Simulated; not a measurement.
**KBr: energies, forces and stress near the listed structure**

How do energy, forces, pressure and gap of KBr change under random distortions, further strains and shifts, swapped elements, distortions that keep the symmetry? Each case is one self-consistent run.

The COD entry's cell or inner coordinates are ideal or old and differ from later refinements, so a difference from it is no clean test against experiment.

Method: DFT PBE, scalar-relativistic, plane waves, PAW.

1 further run of the same task is left out (set aside as unsound or not needed).

## Step 1: Starting point

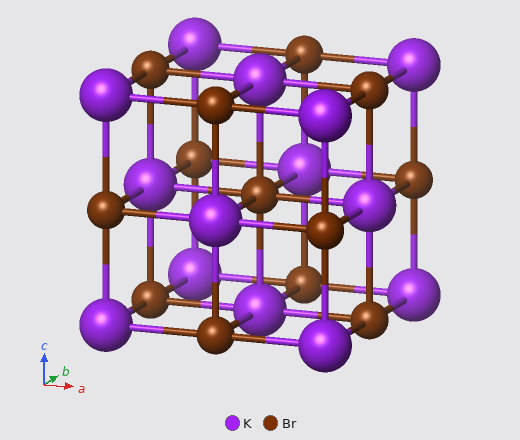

Start, viewed slightly off an axis; potassium purple, bromine brown. Atoms on the faces are drawn again on the opposite ones. The cell drawn here is the conventional one.

As a file:

```
CELL_PARAMETERS angstrom
0.00000 3.29250 3.29250
3.29250 0.00000 3.29250
3.29250 3.29250 0.00000
ATOMIC_POSITIONS crystal
K 0.00000 0.00000 0.00000
Br 0.50000 0.50000 0.50000
```

The structure comes from the Crystallography Open Database.

## Step 2: Substitution of an element, cell strained: Br → I, first probe

The change: I takes all sites of Br, and lengths are scaled by 1.035 as a first guess of the size; strain xx, yy, zz, yz, xz, xy = -3.4, -3.4, -3.4, +0.0, +0.0, +0.0 %.

input.yaml reads:

```yaml
crystal:
  lattice:
    - [0.0, 3.2911737035, 3.2911737035]
    - [3.2911737035, 0.0, 3.2911737035]
    - [3.2911737035, 3.2911737035, 0.0]
  atoms:
    - { symbol: K, position: [0.0, 0.0, 0.0] }
    - { symbol: I, position: [0.5, 0.5, 0.5] }
basis:
  ecutwfc: 420
kpoints:
  mp_grid: { grid: [6, 6, 6] }
hamiltonian:
  xc: pbe
scf:
  occupations: { method: gaussian, width: 0.1 }
output:
  forces: true
  stress: true
  eigenvalues: true
```

The log of the run, shortened:

```text
[...]
SCF converged after 6 iterations
Free energy (F): -9053.428793 eV
[...]
E sigma→0 (E₀):  -9053.428793 eV
Fermi energy:    6.426241 eV
[...]
--- Forces (eV/Å), atoms counted from 1 ---
  atom   1  K     -0.00000000     0.00000000     0.00000000
  atom   2  I      0.00000000    -0.00000000     0.00000000
[...]
--- Stress (GPa, compression-positive) ---
        5.202388       0.000000      -0.000000
        0.000000       5.202388      -0.000000
       -0.000000       0.000000       5.202388
  P = ⅓ Tr σ = 5.2024 GPa (52.024 kbar)
--- Band table (eV; the first three rows and the last of 16) ---
  k-point 0: bands = ["-38.7386", "-38.7386", "-38.7332", "-38.7332", "-38.7332", "-24.0243", "-7.5452", "-7.5452", "-7.5452", "-6.7171", "4.1858", "4.1858", "4.1858", "8.7280", "10.5143", "10.5143", "10.5143"]
[...]
```

It took 1.5 s on 1 thread of an Arm CPU, shared host; peak memory 0.3 GiB.

## Step 3: One element swapped, cell strained: Br → I

input.yaml, as its differences from that of step 2:

```diff
@@ -15,3 +15,3 @@
 scf:
-  occupations: { method: gaussian, width: 0.1 }
+  occupations: { method: gaussian, width: 0.02 }
 output:
```

The log of the run, shortened:

```text
Warning: RAYON_NUM_THREADS=1 ignored (pool sized by the plan → 1); use --threads N
[...]
Pseudopotentials: kind: paw
Pseudopotential: K, paw, valence charge 9, recommended cutoff 420 eV (normal), K.paw
Pseudopotential: I, paw, valence charge 17, recommended cutoff 420 eV (normal), I.paw
Functional definition: PBE
[...]
Crystal: 2 atoms, lattice volume = 71.299 Å³
Basis set: ecut = 420 eV, 1411 PW (Γ), exchange–correlation on 64×64×64 points (8 copies of the dense FFT grid, shifted against one another)
Bands: 17, of which v1, the nominal top of the filled ones, is band 13 counted from 1 (12 counted from 0)
Symmetry: 48 space group operations
Space group: Fm-3m (ITA 225), of the structure as read, at distance tolerance 4.1e-5 Å
k-points: 16 of 216
[...]
SCF iter   1: F=—  HF=-9053.429755 eV  |F-HF|=—  |Δ(HF+E_count)|=         —  Δρ=2.99e-4  dr2=5.64e-5  ethr=1.77e-3  ⟨swp⟩=7.4  Hψ=1617  notcnv=0
[...]
SCF iter   6: F=-9053.428793 eV  HF=-9053.428793 eV  |F-HF|=4.96e-8  |Δ(HF+E_count)|=   2.81e-8  Δρ=5.53e-6  dr2=3.70e-8  ethr=3.85e-10  ⟨swp⟩=5.4  Hψ=1144  notcnv=0
[...]
SCF converged after 6 iterations
Free energy (F): -9053.428793 eV
[...]
E sigma→0 (E₀):  -9053.428793 eV
Fermi energy:    6.426239 eV
[...]
--- Forces (eV/Å), atoms counted from 1 ---
  atom   1  K     -0.00000000     0.00000000    -0.00000000
  atom   2  I      0.00000000    -0.00000000    -0.00000000
[...]
--- Stress (GPa, compression-positive) ---
        5.202381       0.000000       0.000000
        0.000000       5.202381      -0.000000
       -0.000000       0.000000       5.202381
  P = ⅓ Tr σ = 5.2024 GPa (52.024 kbar)
--- Band table (eV; the first three rows and the last of 16) ---
  k-point 0: bands = ["-38.7386", "-38.7386", "-38.7332", "-38.7332", "-38.7332", "-24.0243", "-7.5452", "-7.5452", "-7.5452", "-6.7171", "4.1858", "4.1858", "4.1858", "8.7280", "10.5143", "10.5143", "10.5143"]
[...]
```

It took 1.5 s on 1 thread of an Arm CPU, shared host; peak memory 0.3 GiB.

## Step 4: Substitution of an element, cell strained: Br → F, first probe

Against the listed cell: F takes all sites of Br, and lengths are scaled by 0.883 as a first guess of the size; strain xx, yy, zz, yz, xz, xy = -2.6, -2.6, -2.6, +0.0, +0.0, +0.0 %.

input.yaml reads:

```yaml
crystal:
  lattice:
    - [0.0, 2.8318315037, 2.8318315037]
    - [2.8318315037, 0.0, 2.8318315037]
    - [2.8318315037, 2.8318315037, 0.0]
  atoms:
    - { symbol: K, position: [0.0, 0.0, 0.0] }
    - { symbol: F, position: [0.5, 0.5, 0.5] }
basis:
  ecutwfc: 420
kpoints:
  mp_grid: { grid: [6, 6, 6] }
hamiltonian:
  xc: pbe
scf:
  occupations: { method: gaussian, width: 0.1 }
output:
  forces: true
  stress: true
  eigenvalues: true
```

The log of the run, shortened:

```text
[...]
SCF converged after 6 iterations
Free energy (F): -2348.747959 eV
[...]
E sigma→0 (E₀):  -2348.747959 eV
Fermi energy:    3.061352 eV
[...]
--- Forces (eV/Å), atoms counted from 1 ---
  atom   1  K     -0.00000000     0.00000000    -0.00000000
  atom   2  F      0.00000000    -0.00000000     0.00000000
[...]
--- Stress (GPa, compression-positive) ---
       -2.782199       0.000000       0.000000
        0.000000      -2.782199       0.000000
        0.000000      -0.000000      -2.782199
  P = ⅓ Tr σ = -2.7822 GPa (-27.822 kbar)
--- Band table (eV; the first three rows and the last of 16) ---
  k-point 0: bands = ["-26.2690", "-18.1803", "-9.6133", "-9.6133", "-9.6133", "0.3848", "0.3848", "0.3848", "5.7359", "10.5413", "10.5413", "10.5413"]
[...]
```

Run time: 0.79 s. Hardware: 1 thread of an Arm CPU, shared host; peak memory 0.26 GiB.

## Step 5: One element swapped, cell strained: Br → F

input.yaml, as its differences from that of step 4:

```diff
@@ -11,3 +11,3 @@
 kpoints:
-  mp_grid: { grid: [6, 6, 6] }
+  mp_grid: { grid: [8, 8, 8] }
 hamiltonian:
@@ -15,3 +15,3 @@
 scf:
-  occupations: { method: gaussian, width: 0.1 }
+  occupations: { method: gaussian, width: 0.02 }
 output:
```

The log of the run, shortened:

```text
Warning: RAYON_NUM_THREADS=1 ignored (pool sized by the plan → 1); use --threads N
[...]
[... 2 set-up lines as earlier in the session ...]
Pseudopotential: F, paw, valence charge 7, recommended cutoff 420 eV (normal), F.paw
[... 1 set-up line as earlier in the session ...]
[...]
Crystal: 2 atoms, lattice volume = 45.418 Å³
Basis set: ecut = 420 eV, 893 PW (Γ), exchange–correlation on 54×54×54 points (8 copies of the dense FFT grid, shifted against one another)
Bands: 12, of which v1, the nominal top of the filled ones, is band 8 counted from 1 (7 counted from 0)
[... 1 set-up line as earlier in the session ...]
Space group: Fm-3m (ITA 225), of the structure as read, at distance tolerance 3.6e-5 Å
k-points: 29 of 512
[...]
SCF iter   1: F=—  HF=-2348.747974 eV  |F-HF|=—  |Δ(HF+E_count)|=         —  Δρ=4.06e-4  dr2=3.37e-5  ethr=1.77e-3  ⟨swp⟩=6.1  Hψ=2266  notcnv=0
[...]
SCF iter   6: F=-2348.747952 eV  HF=-2348.747952 eV  |F-HF|=2.30e-8  |Δ(HF+E_count)|=   2.02e-7  Δρ=8.68e-6  dr2=2.67e-8  ethr=6.25e-10  ⟨swp⟩=2.5  Hψ=1151  notcnv=0
[...]
SCF converged after 6 iterations
Free energy (F): -2348.747952 eV
[...]
E sigma→0 (E₀):  -2348.747952 eV
Fermi energy:    3.060412 eV
[...]
--- Forces (eV/Å), atoms counted from 1 ---
  atom   1  K     -0.00000000    -0.00000000    -0.00000000
  atom   2  F      0.00000000    -0.00000000     0.00000000
[...]
--- Stress (GPa, compression-positive) ---
       -2.782157       0.000000      -0.000000
       -0.000000      -2.782157      -0.000000
       -0.000000       0.000000      -2.782157
  P = ⅓ Tr σ = -2.7822 GPa (-27.822 kbar)
--- Band table (eV; the first three rows and the last of 29) ---
  k-point 0: bands = ["-26.2691", "-18.1802", "-9.6134", "-9.6134", "-9.6134", "0.3849", "0.3849", "0.3849", "5.7359", "10.5413", "10.5413", "10.5413"]
[...]
```

Wall time 1.2 s (1 thread of an Arm CPU, shared host); peak memory 0.27 GiB.

## Step 6: Random moves and strain, cell strained

What differs from the listed cell: strain xx, yy, zz, yz, xz, xy = +4.0, +3.9, +3.2, +0.1, +0.0, +0.4 %; atoms moved by 0.25 Å root mean square, at most 0.25 Å.

input.yaml reads:

```yaml
crystal:
  lattice:
    - [0.014651625, 3.423969525, 3.399868425]
    - [3.422981775, 0.0168576, 3.39766245]
    - [3.43743585, 3.436217625, 0.002403525]
  atoms:
    - { symbol: K, position: [-0.049135915, 0.0465482156, 0.0255914958] }
    - { symbol: Br, position: [0.549135915, 0.4534517844, 0.4744085042] }
basis:
  ecutwfc: 420
kpoints:
  mp_grid: { grid: [6, 6, 6] }
hamiltonian:
  xc: pbe
scf:
  occupations: { method: gaussian, width: 0.02 }
output:
  forces: true
  stress: true
  eigenvalues: true
```

The log of the run, shortened:

```text
Warning: RAYON_NUM_THREADS=1 ignored (pool sized by the plan → 1); use --threads N
[...]
[... 2 set-up lines as earlier in the session ...]
Pseudopotential: Br, paw, valence charge 7, recommended cutoff 420 eV (normal), Br.paw
[... 1 set-up line as earlier in the session ...]
[...]
Crystal: 2 atoms, lattice volume = 79.583 Å³
Basis set: ecut = 420 eV, 1495 PW (Γ), exchange–correlation on 72×72×72 points (8 copies of the dense FFT grid, shifted against one another)
Bands: 12, of which v1, the nominal top of the filled ones, is band 8 counted from 1 (7 counted from 0)
Symmetry: 1 space group operations
Space group: P1 (ITA 1), of the structure as read, at distance tolerance 4.3e-5 Å
k-points: 112 of 216 (time reversal used)
[...]
SCF iter   1: F=—  HF=-4324.366879 eV  |F-HF|=—  |Δ(HF+E_count)|=         —  Δρ=1.84e-4  dr2=2.26e-5  ethr=1.77e-3  ⟨swp⟩=7.2  Hψ=9796  notcnv=0
[...]
SCF iter   6: F=-4324.366700 eV  HF=-4324.366700 eV  |F-HF|=1.93e-9  |Δ(HF+E_count)|=   7.54e-9  Δρ=1.76e-6  dr2=2.91e-9  ethr=1.68e-10  ⟨swp⟩=2.8  Hψ=4468  notcnv=0
[...]
SCF converged after 6 iterations
Free energy (F): -4324.366700 eV
[...]
E sigma→0 (E₀):  -4324.366700 eV
Fermi energy:    2.487067 eV
[...]
--- Forces (eV/Å), atoms counted from 1 ---
  atom   1  K     -0.65399604     0.06520674     0.00782016
  atom   2  Br     0.65399653    -0.06521668    -0.00781789
[...]
--- Stress (GPa, compression-positive) ---
        2.656922       0.233601       0.028463
        0.233601      -0.527533      -0.011678
        0.028463      -0.011678      -0.701514
  P = ⅓ Tr σ = 0.4760 GPa (4.760 kbar)
--- Band table (eV; the first three rows and the last of 112) ---
  k-point 0: bands = ["-27.5118", "-11.8661", "-10.9905", "-10.9873", "-10.9294", "0.3375", "0.3580", "0.3714", "4.6027", "7.9922", "8.2134", "8.2935"]
[...]
```

Wall time 12 s (1 thread of an Arm CPU, shared host); peak memory 0.41 GiB.

## Step 7: A change within the space group

What differs from the listed cell: strain xx, yy, zz, yz, xz, xy = -2.4, -2.4, -2.4, +0.0, +0.0, +0.0 %.

input.yaml reads:

```yaml
crystal:
  lattice:
    - [0.0, 3.212986125, 3.212986125]
    - [3.212986125, 0.0, 3.212986125]
    - [3.212986125, 3.212986125, 0.0]
  atoms:
    - { symbol: K, position: [0.0, 0.0, 0.0] }
    - { symbol: Br, position: [0.5, 0.5, 0.5] }
basis:
  ecutwfc: 420
kpoints:
  mp_grid: { grid: [6, 6, 6] }
hamiltonian:
  xc: pbe
scf:
  occupations: { method: gaussian, width: 0.02 }
output:
  forces: true
  stress: true
  eigenvalues: true
```

The log of the run, shortened:

```text
Warning: RAYON_NUM_THREADS=1 ignored (pool sized by the plan → 1); use --threads N
[...]
[... 4 set-up lines as earlier in the session ...]
[...]
Crystal: 2 atoms, lattice volume = 66.337 Å³
Basis set: ecut = 420 eV, 1291 PW (Γ), exchange–correlation on 64×64×64 points (8 copies of the dense FFT grid, shifted against one another)
Bands: 12, of which v1, the nominal top of the filled ones, is band 8 counted from 1 (7 counted from 0)
[... 1 set-up line as earlier in the session ...]
Space group: Fm-3m (ITA 225), of the structure as read, at distance tolerance 4.0e-5 Å
k-points: 16 of 216
[...]
SCF iter   1: F=—  HF=-4324.445944 eV  |F-HF|=—  |Δ(HF+E_count)|=         —  Δρ=1.74e-4  dr2=1.32e-5  ethr=1.77e-3  ⟨swp⟩=7.4  Hψ=1362  notcnv=0
[...]
SCF iter   6: F=-4324.445746 eV  HF=-4324.445746 eV  |F-HF|=1.70e-8  |Δ(HF+E_count)|=   3.02e-8  Δρ=4.44e-6  dr2=2.17e-8  ethr=6.25e-10  ⟨swp⟩=5.2  Hψ=854  notcnv=0
[...]
SCF converged after 6 iterations
Free energy (F): -4324.445746 eV
[...]
E sigma→0 (E₀):  -4324.445746 eV
Fermi energy:    3.973709 eV
[...]
--- Forces (eV/Å), atoms counted from 1 ---
  atom   1  K     -0.00000000     0.00000000    -0.00000000
  atom   2  Br     0.00000000    -0.00000000    -0.00000000
[...]
--- Stress (GPa, compression-positive) ---
        2.337900       0.000000       0.000000
       -0.000000       2.337900      -0.000000
       -0.000000      -0.000000       2.337900
  P = ⅓ Tr σ = 2.3379 GPa (23.379 kbar)
--- Band table (eV; the first three rows and the last of 16) ---
  k-point 0: bands = ["-25.9729", "-10.7554", "-9.4572", "-9.4572", "-9.4572", "1.6426", "1.6426", "1.6426", "6.3048", "9.2514", "9.2514", "9.2514"]
[...]
```

Run time: 1.1 s. Hardware: 1 thread of an Arm CPU, shared host; peak memory 0.28 GiB.

## Step 8: A distortion that keeps the symmetry

What differs from the listed cell: strain xx, yy, zz, yz, xz, xy = -1.4, -1.4, -1.4, +0.0, +0.0, +0.0 %.

input.yaml, as its differences from that of step 7:

```diff
@@ -2,5 +2,5 @@
   lattice:
-    - [0.0, 3.212986125, 3.212986125]
-    - [3.212986125, 0.0, 3.212986125]
-    - [3.212986125, 3.212986125, 0.0]
+    - [0.0, 3.247293975, 3.247293975]
+    - [3.247293975, 0.0, 3.247293975]
+    - [3.247293975, 3.247293975, 0.0]
   atoms:
```

The log of the run, shortened:

```text
Warning: RAYON_NUM_THREADS=1 ignored (pool sized by the plan → 1); use --threads N
[...]
[... 4 set-up lines as earlier in the session ...]
[...]
Crystal: 2 atoms, lattice volume = 68.485 Å³
Basis set: ecut = 420 eV, 1363 PW (Γ), exchange–correlation on 64×64×64 points (8 copies of the dense FFT grid, shifted against one another)
Bands: 12, of which v1, the nominal top of the filled ones, is band 8 counted from 1 (7 counted from 0)
[... 2 set-up lines as earlier in the session ...]
k-points: 16 of 216
[...]
SCF iter   1: F=—  HF=-4324.472333 eV  |F-HF|=—  |Δ(HF+E_count)|=         —  Δρ=1.62e-4  dr2=1.11e-5  ethr=1.77e-3  ⟨swp⟩=6.9  Hψ=1353  notcnv=0
[...]
SCF iter   6: F=-4324.472172 eV  HF=-4324.472172 eV  |F-HF|=1.07e-8  |Δ(HF+E_count)|=   2.63e-9  Δρ=3.62e-6  dr2=1.50e-8  ethr=6.25e-10  ⟨swp⟩=5.5  Hψ=911  notcnv=0
[...]
SCF converged after 6 iterations
Free energy (F): -4324.472172 eV
[...]
E sigma→0 (E₀):  -4324.472172 eV
Fermi energy:    3.691992 eV
[...]
--- Forces (eV/Å), atoms counted from 1 ---
  atom   1  K     -0.00000000    -0.00000000    -0.00000000
  atom   2  Br     0.00000000    -0.00000000     0.00000000
[...]
--- Stress (GPa, compression-positive) ---
        1.624998      -0.000000       0.000000
        0.000000       1.624998      -0.000000
        0.000000       0.000000       1.624998
  P = ⅓ Tr σ = 1.6250 GPa (16.250 kbar)
--- Band table (eV; the first three rows and the last of 16) ---
  k-point 0: bands = ["-26.2693", "-10.9464", "-9.7509", "-9.7509", "-9.7509", "1.4073", "1.4073", "1.4073", "5.9766", "9.0175", "9.0175", "9.0175"]
[...]
```

Wall time 1.1 s (1 thread of an Arm CPU, shared host); peak memory 0.28 GiB.

## Step 9: A random distortion, cell strained

Against the listed cell: strain xx, yy, zz, yz, xz, xy = +3.2, +2.6, +2.5, +0.0, +1.0, +0.7 %; atoms moved by 0.03 Å root mean square, at most 0.03 Å.

input.yaml reads:

```yaml
crystal:
  lattice:
    - [0.0545238, 3.3771831, 3.375438075]
    - [3.4303899, 0.020709825, 3.40925205]
    - [3.4190637, 3.399670875, 0.032036025]
  atoms:
    - { symbol: K, position: [-0.0033545938, 0.0054229309, -0.0055201215] }
    - { symbol: Br, position: [0.5033545938, 0.4945770691, 0.5055201215] }
basis:
  ecutwfc: 420
kpoints:
  mp_grid: { grid: [6, 6, 6] }
hamiltonian:
  xc: pbe
scf:
  occupations: { method: gaussian, width: 0.02 }
output:
  forces: true
  stress: true
  eigenvalues: true
```

The log of the run, shortened:

```text
Warning: RAYON_NUM_THREADS=1 ignored (pool sized by the plan → 1); use --threads N
[...]
[... 4 set-up lines as earlier in the session ...]
[...]
Crystal: 2 atoms, lattice volume = 77.489 Å³
Basis set: ecut = 420 eV, 1465 PW (Γ), exchange–correlation on 64×72×72 points (8 copies of the dense FFT grid, shifted against one another)
Bands: 12, of which v1, the nominal top of the filled ones, is band 8 counted from 1 (7 counted from 0)
[... 2 set-up lines as earlier in the session ...]
k-points: 112 of 216 (time reversal used)
[...]
SCF iter   1: F=—  HF=-4324.499375 eV  |F-HF|=—  |Δ(HF+E_count)|=         —  Δρ=1.85e-4  dr2=1.81e-5  ethr=1.77e-3  ⟨swp⟩=7.2  Hψ=9415  notcnv=0
[...]
SCF iter   6: F=-4324.499208 eV  HF=-4324.499208 eV  |F-HF|=6.01e-9  |Δ(HF+E_count)|=   6.04e-8  Δρ=2.75e-6  dr2=9.19e-9  ethr=4.43e-10  ⟨swp⟩=2.9  Hψ=4475  notcnv=0
[...]
SCF converged after 6 iterations
Free energy (F): -4324.499208 eV
[...]
E sigma→0 (E₀):  -4324.499208 eV
Fermi energy:    2.716772 eV
[...]
--- Forces (eV/Å), atoms counted from 1 ---
  atom   1  K      0.00095808     0.05252114    -0.01217028
  atom   2  Br    -0.00095689    -0.05252327     0.01216937
[...]
--- Stress (GPa, compression-positive) ---
       -0.434562      -0.067364      -0.103236
       -0.067364      -0.263101       0.001919
       -0.103236       0.001919      -0.301336
  P = ⅓ Tr σ = -0.3330 GPa (-3.330 kbar)
--- Band table (eV; the first three rows and the last of 112) ---
  k-point 0: bands = ["-27.3587", "-11.6233", "-10.8326", "-10.8298", "-10.8291", "0.5606", "0.5842", "0.6082", "4.8254", "8.0737", "8.1734", "8.2482"]
[...]
```

Run time: 11 s. Hardware: 1 thread of an Arm CPU, shared host; peak memory 0.4 GiB.

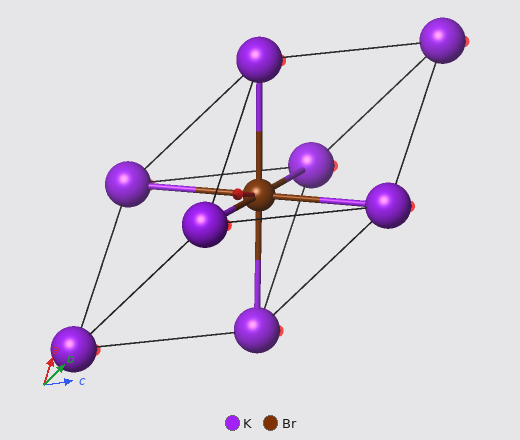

The distorted cell with the forces as red arrows; the longest stands for 0.05 eV/Å.

## Step 10: A change within the space group

The change: strain xx, yy, zz, yz, xz, xy = +4.4, +4.4, +4.4, +0.0, +0.0, +0.0 %.

input.yaml reads:

```yaml
crystal:
  lattice:
    - [0.0, 3.4378968, 3.4378968]
    - [3.4378968, 0.0, 3.4378968]
    - [3.4378968, 3.4378968, 0.0]
  atoms:
    - { symbol: K, position: [0.0, 0.0, 0.0] }
    - { symbol: Br, position: [0.5, 0.5, 0.5] }
basis:
  ecutwfc: 420
kpoints:
  mp_grid: { grid: [6, 6, 6] }
hamiltonian:
  xc: pbe
scf:
  occupations: { method: gaussian, width: 0.02 }
output:
  forces: true
  stress: true
  eigenvalues: true
  populations: true
```

The log of the run, shortened:

```text
Warning: RAYON_NUM_THREADS=1 ignored (pool sized by the plan → 1); use --threads N
[...]
[... 4 set-up lines as earlier in the session ...]
[...]
Crystal: 2 atoms, lattice volume = 81.266 Å³
Basis set: ecut = 420 eV, 1639 PW (Γ), exchange–correlation on 72×72×72 points (8 copies of the dense FFT grid, shifted against one another)
Bands: 12, of which v1, the nominal top of the filled ones, is band 8 counted from 1 (7 counted from 0)
[... 1 set-up line as earlier in the session ...]
Space group: Fm-3m (ITA 225), of the structure as read, at distance tolerance 4.3e-5 Å
k-points: 16 of 216
[...]
SCF iter   1: F=—  HF=-4324.487454 eV  |F-HF|=—  |Δ(HF+E_count)|=         —  Δρ=1.63e-4  dr2=1.30e-5  ethr=1.77e-3  ⟨swp⟩=7.1  Hψ=1360  notcnv=0
[...]
SCF iter   6: F=-4324.487320 eV  HF=-4324.487320 eV  |F-HF|=3.80e-9  |Δ(HF+E_count)|=   8.88e-9  Δρ=1.97e-6  dr2=4.89e-9  ethr=5.85e-10  ⟨swp⟩=3.0  Hψ=729  notcnv=0
[...]
SCF converged after 6 iterations
Free energy (F): -4324.487320 eV
[...]
E sigma→0 (E₀):  -4324.487320 eV
Fermi energy:    2.366455 eV
[...]
--- Forces (eV/Å), atoms counted from 1 ---
  atom   1  K     -0.00000000    -0.00000000     0.00000000
  atom   2  Br     0.00000000     0.00000000     0.00000000
[...]
--- Stress (GPa, compression-positive) ---
       -0.845748       0.000000       0.000000
        0.000000      -0.845748       0.000000
        0.000000      -0.000000      -0.845748
  P = ⅓ Tr σ = -0.8457 GPa (-8.457 kbar)
--- Band table (eV; the first three rows and the last of 16) ---
  k-point 0: bands = ["-27.7545", "-11.8573", "-11.2232", "-11.2232", "-11.2232", "0.3025", "0.3025", "0.3025", "4.4303", "7.8514", "7.8514", "7.8514"]
[...]
--- Löwdin populations: 2 sites ---
  site symbol       q [e]
     0      K      8.2766
     1     Br      7.6747
  spilling = 0.003043 (of n_electrons = 16.000000)
```

Wall time 1.6 s (1 thread of an Arm CPU, shared host); peak memory 0.3 GiB.

Site by site:

| atom | Löwdin electrons |
| --- | --- |
| K1 | 8.28 |
| Br2 | 7.67 |

## Step 11: Summary of results

```
step                                        case  energy (meV/atom)  pressure (GPa)  largest force (eV/Å)  gap on the mesh (eV)
   3  one element swapped, cell strained: Br → I                n/a             5.2                  0.00                  4.48
   5  one element swapped, cell strained: Br → F                n/a            -2.8                  0.00                  5.35
   6      random moves and strain, cell strained               +0.0             0.5                  0.66                  4.23
   7             a change within the space group              -39.5             2.3                  0.00                  4.66
   8        a distortion that keeps the symmetry              -52.7             1.6                  0.00                  4.57
   9          a random distortion, cell strained              -66.3            -0.3                  0.05                  4.22
  10             a change within the space group              -60.3            -0.8                  0.00                  4.13
```

Energies are counted from step 6, with the smearing taken to zero. Other atoms or functionals have another zero of energy (n/a). 

In words: Among the distorted cells of the listed formula and level the largest force, 0.66 eV/Å, comes in step 6, shared by 2 atoms. The pressure is 2.3 GPa in the smallest cell and -0.8 GPa in the largest; between them shape and moved atoms count too. Among the distorted cells of the listed formula and level the gap runs from 4.13 eV to 4.66 eV. These runs have no spin-orbit coupling; with I it would split and shift bands.

These are semilocal Kohn-Sham gaps, which aren't the measured quantity. Such gaps usually fall short of the measured ones; spin-orbit coupling, left out here, narrows gaps with I, so the two errors partly cancel.
